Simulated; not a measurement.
# BGePH (doublet): B3LYP, BHLYP over a scan of the distance Ge2–H4, cc-pVDZ

How well do these functionals follow the top wave-function level for BGePH (doublet) over a scan of the distance Ge2–H4?

Computed with an electronic-structure code, Gaussian basis. Level: cc-pVDZ, all electrons in the functionals.

To be run: B3LYP, BHLYP, at 1.282 Å; 1.435 Å; 1.566 Å; 1.757 Å; 1.945 Å; 2.135 Å; 2.454 Å; 2.868 Å; 3.430 Å; 4.299 Å; 5.216 Å.

21 further runs of the same task are left out: 2 for a mislabelled method, 13 that didn't finish, 6 set aside as unsound or not needed.

## Step 1: The geometry

The geometry derives from a PBE0/def2-TZVP stationary point (not a proven minimum). One bond is set to the value named and the two fragments are kept rigid. No spin-orbit coupling is included. The filled d shell of Ge may be among the frozen orbitals whatever the setting's name suggests; the logs give the count.

4 atoms, charge 0, spin multiplicity 2.

Atoms are counted from 1 here; the program's logs count them from 0.

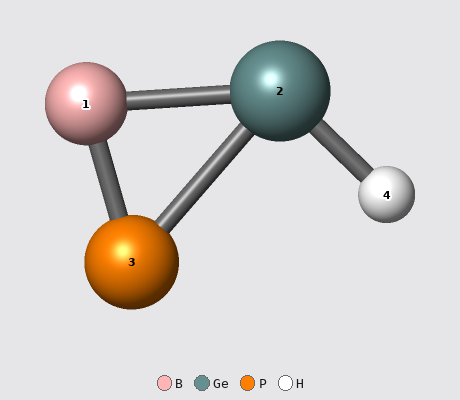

The structure; boron pink, germanium teal, phosphorus orange, hydrogen white; atoms are numbered from 1 in the order of the file.

Geometry (Å):

```xyz
4
BGeHP
B     0.00000   -1.24697   -0.80592
Ge    0.00000    0.03318    0.78582
P     0.00000    0.30547   -1.58998
H     0.00000    1.59661    0.87129
```

No dispersion term is added. B3LYP takes the VWN-RPA correlation.

The geometry shown and the zero of energy belong to the point 1.566 Å. The yardstick, RCCSDT(Q), and other wave-function levels (R restricted, U unrestricted, valence and pair active spaces) come from earlier runs.

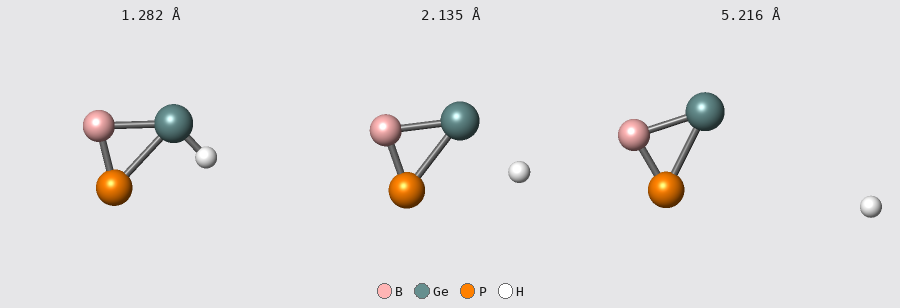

Three points of the scan; sticks are drawn by distance.

## Step 2: B3LYP, 1.282 Å

Contents of in.yaml:

```yaml
crystal:
  periodic: [false, false, false]
  atoms:
    - {symbol: B, position_ang: [0.000000, -1.244500, -0.805781]}
    - {symbol: Ge, position_ang: [0.000000, 0.035652, 0.785960]}
    - {symbol: P, position_ang: [0.000000, 0.307949, -1.589848]}
    - {symbol: H, position_ang: [0.000000, 1.315741, 0.855936]}
basis:
  gaussian: {orbitals: cc-pVDZ}
magnetization: {spin_polarized: true, initial_magnetization: 1}
hamiltonian: {xc: {name: B3LYP}}
```

The run is started by

```sh
$ dft run in.yaml --threads 1 --pin off --events-out ev --progress --plain --max-ram 2393MiB
```

Standard output:

```text
Functional definition: B3LYP
  name "B3LYP"
  cite "Stephens, Devlin, Chabalowski & Frisch, J. Phys. Chem. 98, 11623 (1994) doi:10.1021/j100096a001"
  cite "Becke, Phys. Rev. A 38, 3098 (1988) doi:10.1103/PhysRevA.38.3098"
  cite "Lee, Yang & Parr, Phys. Rev. B 37, 785 (1988) doi:10.1103/PhysRevB.37.785"
  cite "Vosko, Wilk & Nusair, Can. J. Phys. 58, 1200 (1980) doi:10.1139/p80-159"
  parameter a0 = 0.2
  parameter ax = 0.72
  parameter ac = 0.81
  exchange = (1 - a0 - ax)*slater_x + ax*b88_x + a0*exact_x
  correlation = (1 - ac)*vwn_rpa_c + ac*lyp_c
696 factors; integrals over basis functions are off by at most 1.2e-3 eV
mean field evaluation 1: about -66493.2734 eV, gradient 2.0e1 eV
mean field evaluation 2: about -66484.7373 eV, gradient 3.6e1 eV
mean field evaluation 4: about -66496.0719 eV, gradient 5.4e0 eV
mean field evaluation 8: about -66496.3595 eV, gradient 4.8e-1 eV
mean field evaluation 16: about -66496.3632 eV, gradient 9.3e-4 eV
mean field -66496.36317818 eV, -2443.6962739442 hartree, gradient 6.3e-5 eV, S^2 0.760839; 0 other end points of the search recorded, 0 dependent functions left out
reference -66496.36338413 eV, -2443.6962815127 hartree; 27, 26 occupied and 37, 38 virtual orbitals, 696 factors
Total energy: -66496.36338413 eV, -2443.6962815127 hartree
```

Run time: 4.6 s. Hardware: 1 thread of AMD EPYC 7R43, shared host.

From the report: ⟨S²⟩ of the determinant 0.761 (pure doublet: 0.75).

## Step 3: B3LYP, 1.435 Å

Contents of in.yaml:

```yaml
crystal:
  periodic: [false, false, false]
  atoms:
    - {symbol: B, position_ang: [0.000000, -1.245834, -0.805854]}
    - {symbol: Ge, position_ang: [0.000000, 0.034318, 0.785887]}
    - {symbol: P, position_ang: [0.000000, 0.306615, -1.589921]}
    - {symbol: H, position_ang: [0.000000, 1.467179, 0.864215]}
basis:
  gaussian: {orbitals: cc-pVDZ}
magnetization: {spin_polarized: true, initial_magnetization: 1}
hamiltonian: {xc: {name: B3LYP}}
```

The command is unchanged.

Standard output (excerpt; [...] marks lines left out):

```text
Functional definition: B3LYP
  name "B3LYP"
  cite "Stephens, Devlin, Chabalowski & Frisch, J. Phys. Chem. 98, 11623 (1994) doi:10.1021/j100096a001"
  cite "Becke, Phys. Rev. A 38, 3098 (1988) doi:10.1103/PhysRevA.38.3098"
  cite "Lee, Yang & Parr, Phys. Rev. B 37, 785 (1988) doi:10.1103/PhysRevB.37.785"
  cite "Vosko, Wilk & Nusair, Can. J. Phys. 58, 1200 (1980) doi:10.1139/p80-159"
[...]
696 factors; integrals over basis functions are off by at most 1.2e-3 eV
[...]
mean field -66497.14879466 eV, -2443.7251448173 hartree, gradient 7.7e-5 eV, S^2 0.761359; 0 other end points of the search recorded, 0 dependent functions left out
reference -66497.14900256 eV, -2443.7251524575 hartree; 27, 26 occupied and 37, 38 virtual orbitals, 696 factors
Total energy: -66497.14900256 eV, -2443.7251524575 hartree
```

It took 4.6 s on 1 thread of AMD EPYC 7R43, shared host.

From the report: ⟨S²⟩ of the determinant 0.761 (pure doublet: 0.75).

## Step 4: B3LYP, 1.566 Å

Contents of in.yaml:

```yaml
crystal:
  periodic: [false, false, false]
  atoms:
    - {symbol: B, position_ang: [0.000000, -1.246974, -0.805916]}
    - {symbol: Ge, position_ang: [0.000000, 0.033178, 0.785825]}
    - {symbol: P, position_ang: [0.000000, 0.305475, -1.589983]}
    - {symbol: H, position_ang: [0.000000, 1.596606, 0.871290]}
basis:
  gaussian: {orbitals: cc-pVDZ}
magnetization: {spin_polarized: true, initial_magnetization: 1}
hamiltonian: {xc: {name: B3LYP}}
```

Same command.

Standard output (excerpt; [...] marks lines left out):

```text
Functional definition: B3LYP
  name "B3LYP"
  cite "Stephens, Devlin, Chabalowski & Frisch, J. Phys. Chem. 98, 11623 (1994) doi:10.1021/j100096a001"
  cite "Becke, Phys. Rev. A 38, 3098 (1988) doi:10.1103/PhysRevA.38.3098"
  cite "Lee, Yang & Parr, Phys. Rev. B 37, 785 (1988) doi:10.1103/PhysRevB.37.785"
  cite "Vosko, Wilk & Nusair, Can. J. Phys. 58, 1200 (1980) doi:10.1139/p80-159"
[...]
696 factors; integrals over basis functions are off by at most 1.0e-3 eV
[...]
mean field -66497.32247622 eV, -2443.7315274969 hartree, gradient 7.1e-5 eV, S^2 0.762067; 0 other end points of the search recorded, 0 dependent functions left out
reference -66497.32268493 eV, -2443.7315351672 hartree; 27, 26 occupied and 37, 38 virtual orbitals, 696 factors
Total energy: -66497.32268493 eV, -2443.7315351672 hartree
```

Wall time 4 s (1 thread of AMD EPYC 7R43, shared host).

From the report: ⟨S²⟩ of the determinant 0.762 (pure doublet: 0.75).

## Step 5: B3LYP, 1.757 Å

Contents of in.yaml:

```yaml
crystal:
  periodic: [false, false, false]
  atoms:
    - {symbol: B, position_ang: [0.000000, -1.248641, -0.806007]}
    - {symbol: Ge, position_ang: [0.000000, 0.031511, 0.785734]}
    - {symbol: P, position_ang: [0.000000, 0.303808, -1.590074]}
    - {symbol: H, position_ang: [0.000000, 1.785891, 0.881637]}
basis:
  gaussian: {orbitals: cc-pVDZ}
magnetization: {spin_polarized: true, initial_magnetization: 1}
hamiltonian: {xc: {name: B3LYP}}
```

Same command.

Standard output (excerpt; [...] marks lines left out):

```text
Functional definition: B3LYP
  name "B3LYP"
  cite "Stephens, Devlin, Chabalowski & Frisch, J. Phys. Chem. 98, 11623 (1994) doi:10.1021/j100096a001"
  cite "Becke, Phys. Rev. A 38, 3098 (1988) doi:10.1103/PhysRevA.38.3098"
  cite "Lee, Yang & Parr, Phys. Rev. B 37, 785 (1988) doi:10.1103/PhysRevB.37.785"
  cite "Vosko, Wilk & Nusair, Can. J. Phys. 58, 1200 (1980) doi:10.1139/p80-159"
[...]
697 factors; integrals over basis functions are off by at most 1.2e-3 eV
[...]
mean field -66497.16030502 eV, -2443.7255678152 hartree, gradient 4.5e-5 eV, S^2 0.764246; 0 other end points of the search recorded, 0 dependent functions left out
reference -66497.16051554 eV, -2443.7255755518 hartree; 27, 26 occupied and 37, 38 virtual orbitals, 697 factors
Total energy: -66497.16051554 eV, -2443.7255755518 hartree
```

Wall time 4.5 s (1 thread of AMD EPYC 7R43, shared host).

From the report: ⟨S²⟩ of the determinant 0.764 (pure doublet: 0.75).

From 1.566 Å: +15.6 kJ/mol.

## Step 6: B3LYP, 1.945 Å

Contents of in.yaml:

```yaml
crystal:
  periodic: [false, false, false]
  atoms:
    - {symbol: B, position_ang: [0.000000, -1.250281, -0.806097]}
    - {symbol: Ge, position_ang: [0.000000, 0.029871, 0.785644]}
    - {symbol: P, position_ang: [0.000000, 0.302168, -1.590164]}
    - {symbol: H, position_ang: [0.000000, 1.971972, 0.891809]}
basis:
  gaussian: {orbitals: cc-pVDZ}
magnetization: {spin_polarized: true, initial_magnetization: 1}
hamiltonian: {xc: {name: B3LYP}}
```

Same command.

Standard output (excerpt; [...] marks lines left out):

```text
Functional definition: B3LYP
  name "B3LYP"
  cite "Stephens, Devlin, Chabalowski & Frisch, J. Phys. Chem. 98, 11623 (1994) doi:10.1021/j100096a001"
  cite "Becke, Phys. Rev. A 38, 3098 (1988) doi:10.1103/PhysRevA.38.3098"
  cite "Lee, Yang & Parr, Phys. Rev. B 37, 785 (1988) doi:10.1103/PhysRevB.37.785"
  cite "Vosko, Wilk & Nusair, Can. J. Phys. 58, 1200 (1980) doi:10.1139/p80-159"
[...]
697 factors; integrals over basis functions are off by at most 1.6e-3 eV
[...]
mean field -66496.79367524 eV, -2443.7120944193 hartree, gradient 5.5e-5 eV, S^2 0.771092; 0 other end points of the search recorded, 0 dependent functions left out
reference -66496.79389016 eV, -2443.7121023178 hartree; 27, 26 occupied and 37, 38 virtual orbitals, 697 factors
Total energy: -66496.79389016 eV, -2443.7121023178 hartree
```

Wall time 3.9 s (1 thread of AMD EPYC 7R43, shared host).

From the report: ⟨S²⟩ of the determinant 0.771 (pure doublet: 0.75).

From 1.566 Å: +51.0 kJ/mol.

## Step 7: B3LYP, 2.135 Å

Contents of in.yaml:

```yaml
crystal:
  periodic: [false, false, false]
  atoms:
    - {symbol: B, position_ang: [0.000000, -1.251937, -0.806188]}
    - {symbol: Ge, position_ang: [0.000000, 0.028215, 0.785553]}
    - {symbol: P, position_ang: [0.000000, 0.300512, -1.590255]}
    - {symbol: H, position_ang: [0.000000, 2.160032, 0.902090]}
basis:
  gaussian: {orbitals: cc-pVDZ}
magnetization: {spin_polarized: true, initial_magnetization: 1}
hamiltonian: {xc: {name: B3LYP}}
```

The command is unchanged.

Standard output (excerpt; [...] marks lines left out):

```text
Functional definition: B3LYP
  name "B3LYP"
  cite "Stephens, Devlin, Chabalowski & Frisch, J. Phys. Chem. 98, 11623 (1994) doi:10.1021/j100096a001"
  cite "Becke, Phys. Rev. A 38, 3098 (1988) doi:10.1103/PhysRevA.38.3098"
  cite "Lee, Yang & Parr, Phys. Rev. B 37, 785 (1988) doi:10.1103/PhysRevB.37.785"
  cite "Vosko, Wilk & Nusair, Can. J. Phys. 58, 1200 (1980) doi:10.1139/p80-159"
[...]
697 factors; integrals over basis functions are off by at most 1.7e-3 eV
[...]
mean field -66496.38151676 eV, -2443.6969478747 hartree, gradient 6.6e-5 eV, S^2 0.797359; 2 other end points of the search recorded, 0 dependent functions left out
reference -66496.38173691 eV, -2443.6969559650 hartree; 27, 26 occupied and 37, 38 virtual orbitals, 697 factors
Total energy: -66496.38173691 eV, -2443.6969559650 hartree
```

Run time: 6 s. Hardware: 1 thread of AMD EPYC 7R43, shared host.

From the report: ⟨S²⟩ of the determinant 0.797 (pure doublet: 0.75).

From 1.566 Å: +90.8 kJ/mol.

## Step 8: B3LYP, 2.454 Å

Contents of in.yaml:

```yaml
crystal:
  periodic: [false, false, false]
  atoms:
    - {symbol: B, position_ang: [0.000000, -1.254718, -0.806340]}
    - {symbol: Ge, position_ang: [0.000000, 0.025434, 0.785401]}
    - {symbol: P, position_ang: [0.000000, 0.297731, -1.590407]}
    - {symbol: H, position_ang: [0.000000, 2.475775, 0.919350]}
basis:
  gaussian: {orbitals: cc-pVDZ}
magnetization: {spin_polarized: true, initial_magnetization: 1}
hamiltonian: {xc: {name: B3LYP}}
```

The command is unchanged.

Standard output (excerpt; [...] marks lines left out):

```text
Functional definition: B3LYP
  name "B3LYP"
  cite "Stephens, Devlin, Chabalowski & Frisch, J. Phys. Chem. 98, 11623 (1994) doi:10.1021/j100096a001"
  cite "Becke, Phys. Rev. A 38, 3098 (1988) doi:10.1103/PhysRevA.38.3098"
  cite "Lee, Yang & Parr, Phys. Rev. B 37, 785 (1988) doi:10.1103/PhysRevB.37.785"
  cite "Vosko, Wilk & Nusair, Can. J. Phys. 58, 1200 (1980) doi:10.1139/p80-159"
[...]
698 factors; integrals over basis functions are off by at most 1.1e-3 eV
[...]
mean field -66495.84583416 eV, -2443.6772619024 hartree, gradient 7.7e-5 eV, S^2 0.893107; 0 other end points of the search recorded, 0 dependent functions left out
reference -66495.84606079 eV, -2443.6772702308 hartree; 27, 26 occupied and 37, 38 virtual orbitals, 698 factors
Total energy: -66495.84606079 eV, -2443.6772702308 hartree
```

Wall time 5.5 s (1 thread of AMD EPYC 7R43, shared host).

From the report: ⟨S²⟩ of the determinant 0.893 (pure doublet: 0.75).

From 1.566 Å: +142.5 kJ/mol.

## Step 9: B3LYP, 2.868 Å

Contents of in.yaml:

```yaml
crystal:
  periodic: [false, false, false]
  atoms:
    - {symbol: B, position_ang: [0.000000, -1.258328, -0.806537]}
    - {symbol: Ge, position_ang: [0.000000, 0.021824, 0.785204]}
    - {symbol: P, position_ang: [0.000000, 0.294121, -1.590604]}
    - {symbol: H, position_ang: [0.000000, 2.885548, 0.941750]}
basis:
  gaussian: {orbitals: cc-pVDZ}
magnetization: {spin_polarized: true, initial_magnetization: 1}
hamiltonian: {xc: {name: B3LYP}}
```

The command is unchanged.

Standard output (excerpt; [...] marks lines left out):

```text
Functional definition: B3LYP
  name "B3LYP"
  cite "Stephens, Devlin, Chabalowski & Frisch, J. Phys. Chem. 98, 11623 (1994) doi:10.1021/j100096a001"
  cite "Becke, Phys. Rev. A 38, 3098 (1988) doi:10.1103/PhysRevA.38.3098"
  cite "Lee, Yang & Parr, Phys. Rev. B 37, 785 (1988) doi:10.1103/PhysRevB.37.785"
  cite "Vosko, Wilk & Nusair, Can. J. Phys. 58, 1200 (1980) doi:10.1139/p80-159"
[...]
698 factors; integrals over basis functions are off by at most 8.0e-4 eV
[...]
mean field -66495.53916273 eV, -2443.6659919350 hartree, gradient 1.9e-5 eV, S^2 0.889809; 2 other end points of the search recorded, 0 dependent functions left out
reference -66495.53939502 eV, -2443.6660004717 hartree; 27, 26 occupied and 37, 38 virtual orbitals, 698 factors
Total energy: -66495.53939502 eV, -2443.6660004717 hartree
```

Run time: 6 s. Hardware: 1 thread of AMD EPYC 7R43, shared host.

From the report: ⟨S²⟩ of the determinant 0.890 (pure doublet: 0.75).

From 1.566 Å: +172.1 kJ/mol.

## Step 10: B3LYP, 3.430 Å

Contents of in.yaml:

```yaml
crystal:
  periodic: [false, false, false]
  atoms:
    - {symbol: B, position_ang: [0.000000, -1.263228, -0.806805]}
    - {symbol: Ge, position_ang: [0.000000, 0.016924, 0.784936]}
    - {symbol: P, position_ang: [0.000000, 0.289221, -1.590872]}
    - {symbol: H, position_ang: [0.000000, 3.441811, 0.972158]}
basis:
  gaussian: {orbitals: cc-pVDZ}
magnetization: {spin_polarized: true, initial_magnetization: 1}
hamiltonian: {xc: {name: B3LYP}}
```

Launched as before.

Standard output (excerpt; [...] marks lines left out):

```text
Functional definition: B3LYP
  name "B3LYP"
  cite "Stephens, Devlin, Chabalowski & Frisch, J. Phys. Chem. 98, 11623 (1994) doi:10.1021/j100096a001"
  cite "Becke, Phys. Rev. A 38, 3098 (1988) doi:10.1103/PhysRevA.38.3098"
  cite "Lee, Yang & Parr, Phys. Rev. B 37, 785 (1988) doi:10.1103/PhysRevB.37.785"
  cite "Vosko, Wilk & Nusair, Can. J. Phys. 58, 1200 (1980) doi:10.1139/p80-159"
[...]
699 factors; integrals over basis functions are off by at most 8.0e-4 eV
[...]
mean field -66495.44101422 eV, -2443.6623850437 hartree, gradient 6.7e-6 eV, S^2 0.788110; 4 other end points of the search recorded, 0 dependent functions left out
reference -66495.44125980 eV, -2443.6623940687 hartree; 27, 26 occupied and 37, 38 virtual orbitals, 699 factors
Total energy: -66495.44125980 eV, -2443.6623940687 hartree
```

It took 7.5 s on 1 thread of AMD EPYC 7R43, shared host.

From the report: ⟨S²⟩ of the determinant 0.788 (pure doublet: 0.75).

From 1.566 Å: +181.5 kJ/mol.

## Step 11: B3LYP, 4.299 Å

Contents of in.yaml:

```yaml
crystal:
  periodic: [false, false, false]
  atoms:
    - {symbol: B, position_ang: [0.000000, -1.270805, -0.807219]}
    - {symbol: Ge, position_ang: [0.000000, 0.009347, 0.784522]}
    - {symbol: P, position_ang: [0.000000, 0.281644, -1.591286]}
    - {symbol: H, position_ang: [0.000000, 4.301938, 1.019177]}
basis:
  gaussian: {orbitals: cc-pVDZ}
magnetization: {spin_polarized: true, initial_magnetization: 1}
hamiltonian: {xc: {name: B3LYP}}
```

Same command.

Standard output (excerpt; [...] marks lines left out):

```text
Functional definition: B3LYP
  name "B3LYP"
  cite "Stephens, Devlin, Chabalowski & Frisch, J. Phys. Chem. 98, 11623 (1994) doi:10.1021/j100096a001"
  cite "Becke, Phys. Rev. A 38, 3098 (1988) doi:10.1103/PhysRevA.38.3098"
  cite "Lee, Yang & Parr, Phys. Rev. B 37, 785 (1988) doi:10.1103/PhysRevB.37.785"
  cite "Vosko, Wilk & Nusair, Can. J. Phys. 58, 1200 (1980) doi:10.1139/p80-159"
[...]
697 factors; integrals over basis functions are off by at most 8.0e-4 eV
[...]
mean field -66495.42074102 eV, -2443.6616400176 hartree, gradient 7.9e-6 eV, S^2 0.751298; 4 other end points of the search recorded, 0 dependent functions left out
reference -66495.42100536 eV, -2443.6616497318 hartree; 27, 26 occupied and 37, 38 virtual orbitals, 697 factors
Total energy: -66495.42100536 eV, -2443.6616497318 hartree
```

Wall time 12 s (1 thread of AMD EPYC 7R43, shared host).

From the report: ⟨S²⟩ of the determinant 0.751 (pure doublet: 0.75).

From 1.566 Å: +183.5 kJ/mol.

## Step 12: B3LYP, 5.216 Å

Contents of in.yaml:

```yaml
crystal:
  periodic: [false, false, false]
  atoms:
    - {symbol: B, position_ang: [0.000000, -1.278800, -0.807656]}
    - {symbol: Ge, position_ang: [0.000000, 0.001352, 0.784085]}
    - {symbol: P, position_ang: [0.000000, 0.273649, -1.591723]}
    - {symbol: H, position_ang: [0.000000, 5.209576, 1.068793]}
basis:
  gaussian: {orbitals: cc-pVDZ}
magnetization: {spin_polarized: true, initial_magnetization: 1}
hamiltonian: {xc: {name: B3LYP}}
```

The command is unchanged.

Standard output (excerpt; [...] marks lines left out):

```text
Functional definition: B3LYP
  name "B3LYP"
  cite "Stephens, Devlin, Chabalowski & Frisch, J. Phys. Chem. 98, 11623 (1994) doi:10.1021/j100096a001"
  cite "Becke, Phys. Rev. A 38, 3098 (1988) doi:10.1103/PhysRevA.38.3098"
  cite "Lee, Yang & Parr, Phys. Rev. B 37, 785 (1988) doi:10.1103/PhysRevB.37.785"
  cite "Vosko, Wilk & Nusair, Can. J. Phys. 58, 1200 (1980) doi:10.1139/p80-159"
[...]
696 factors; integrals over basis functions are off by at most 8.0e-4 eV
[...]
mean field -66495.41889015 eV, -2443.6615719994 hartree, gradient 1.0e-5 eV, S^2 0.750033; 4 other end points of the search recorded, 0 dependent functions left out
reference -66495.41918080 eV, -2443.6615826806 hartree; 27, 26 occupied and 37, 38 virtual orbitals, 696 factors
Total energy: -66495.41918080 eV, -2443.6615826806 hartree
```

Wall time 7.5 s (1 thread of AMD EPYC 7R43, shared host).

From the report: ⟨S²⟩ of the determinant 0.750 (pure doublet: 0.75).

From 1.566 Å: +183.7 kJ/mol.

## Step 13: BHLYP, 1.282 Å

Contents of in.yaml:

```yaml
crystal:
  periodic: [false, false, false]
  atoms:
    - {symbol: B, position_ang: [0.000000, -1.244500, -0.805781]}
    - {symbol: Ge, position_ang: [0.000000, 0.035652, 0.785960]}
    - {symbol: P, position_ang: [0.000000, 0.307949, -1.589848]}
    - {symbol: H, position_ang: [0.000000, 1.315741, 0.855936]}
basis:
  gaussian: {orbitals: cc-pVDZ}
magnetization: {spin_polarized: true, initial_magnetization: 1}
hamiltonian: {xc: {name: BHLYP}}
```

Launched as before.

Standard output:

```text
Functional definition: BHLYP
  name "BHLYP"
  cite "Becke, J. Chem. Phys. 98, 1372 (1993) doi:10.1063/1.464304"
  cite "Becke, Phys. Rev. A 38, 3098 (1988) doi:10.1103/PhysRevA.38.3098"
  cite "Lee, Yang & Parr, Phys. Rev. B 37, 785 (1988) doi:10.1103/PhysRevB.37.785"
  parameter a = 0.5
  exchange = (1 - a)*b88_x + a*exact_x
  correlation = lyp_c
696 factors; integrals over basis functions are off by at most 1.2e-3 eV
mean field evaluation 1: about -66491.8129 eV, gradient 1.3e1 eV
mean field evaluation 2: about -66491.0673 eV, gradient 1.7e1 eV
mean field evaluation 4: about -66493.4322 eV, gradient 1.6e0 eV
mean field evaluation 8: about -66493.5017 eV, gradient 1.2e-1 eV
mean field evaluation 16: about -66493.5028 eV, gradient 2.6e-3 eV
mean field -66493.50280648 eV, -2443.5911572230 hartree, gradient 5.9e-5 eV, S^2 0.773081; 1 other end points of the search recorded, 0 dependent functions left out
reference -66493.50294692 eV, -2443.5911623843 hartree; 27, 26 occupied and 37, 38 virtual orbitals, 696 factors
Total energy: -66493.50294692 eV, -2443.5911623843 hartree
```

Wall time 5 s (1 thread of AMD EPYC 7R43, shared host).

From the report: ⟨S²⟩ of the determinant 0.773 (pure doublet: 0.75).

## Step 14: BHLYP, 1.435 Å

Contents of in.yaml:

```yaml
crystal:
  periodic: [false, false, false]
  atoms:
    - {symbol: B, position_ang: [0.000000, -1.245834, -0.805854]}
    - {symbol: Ge, position_ang: [0.000000, 0.034318, 0.785887]}
    - {symbol: P, position_ang: [0.000000, 0.306615, -1.589921]}
    - {symbol: H, position_ang: [0.000000, 1.467179, 0.864215]}
basis:
  gaussian: {orbitals: cc-pVDZ}
magnetization: {spin_polarized: true, initial_magnetization: 1}
hamiltonian: {xc: {name: BHLYP}}
```

The command is unchanged.

Standard output:

```text
Functional definition: BHLYP
  name "BHLYP"
  cite "Becke, J. Chem. Phys. 98, 1372 (1993) doi:10.1063/1.464304"
  cite "Becke, Phys. Rev. A 38, 3098 (1988) doi:10.1103/PhysRevA.38.3098"
  cite "Lee, Yang & Parr, Phys. Rev. B 37, 785 (1988) doi:10.1103/PhysRevB.37.785"
  parameter a = 0.5
  exchange = (1 - a)*b88_x + a*exact_x
  correlation = lyp_c
696 factors; integrals over basis functions are off by at most 1.2e-3 eV
mean field evaluation 1: about -66492.5772 eV, gradient 1.3e1 eV
mean field evaluation 2: about -66491.7798 eV, gradient 1.7e1 eV
mean field evaluation 4: about -66494.1954 eV, gradient 1.6e0 eV
mean field evaluation 8: about -66494.2627 eV, gradient 1.3e-1 eV
mean field evaluation 16: about -66494.2639 eV, gradient 2.8e-3 eV
mean field -66494.26388878 eV, -2443.6191264818 hartree, gradient 6.6e-5 eV, S^2 0.774191; 2 other end points of the search recorded, 0 dependent functions left out
reference -66494.26403068 eV, -2443.6191316964 hartree; 27, 26 occupied and 37, 38 virtual orbitals, 696 factors
Total energy: -66494.26403068 eV, -2443.6191316964 hartree
```

It took 5.5 s on 1 thread of AMD EPYC 7R43, shared host.

From the report: ⟨S²⟩ of the determinant 0.774 (pure doublet: 0.75).

(Part 1 of 2 ends here.)
